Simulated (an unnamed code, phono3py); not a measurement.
# Lattice thermal conductivity of NaCl from first principles

NaCl (space group Fm3̄m, No. 225); a = 5.464 Å. LDA force constants from the unnamed code, conductivity by phono3py, at the computed lattice constants; third-order terms from a 3 × 3 × 3 supercell, between atoms up to 4.9 Å apart, 19 × 19 × 19 phonon wavevectors.

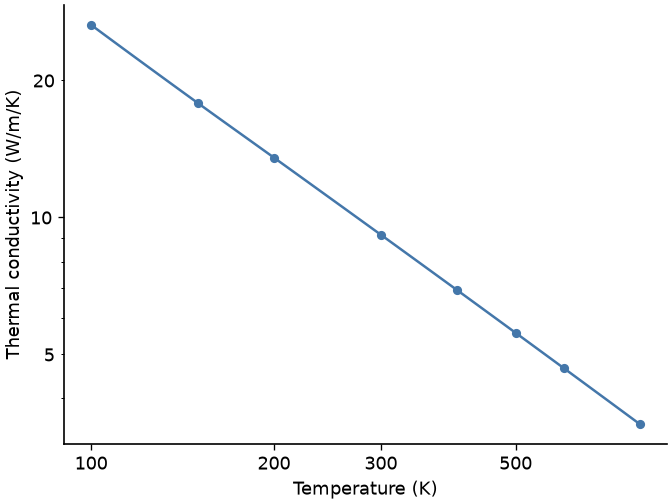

At 300 K the lattice conducts 9.2 W/m/K. From 300 K up the conductivity falls as T to the power −0.98, close to the 1/T that scattering between three phonons gives. Three-phonon scattering and scattering by natural isotopes are included in the relaxation-time approximation, which counts normal processes as resistive and so tends to lie low. Four-phonon processes, which would lower the values, aren't included, nor are surfaces and defects, which limit real samples at low temperature.

Run times and hardware (LDA, NaCl, 2 atoms in the unit cell, third-order supercell 3×3×3, dense mesh 19×19×19), all on 8 threads of Arm Neoverse N1, shared host:

| program | run | k-mesh | cutoff | q-mesh | supercell | wall time |
| --- | --- | --- | --- | --- | --- | --- |
| unnamed code | finite-displacement phonons and thermal conductivity | 6×6×6 | 420 eV | 6×6×6 | – | 39 min |
| phono3py | three-phonon scattering from given force constants | – | – | – | 6×6×6 | 45 s |
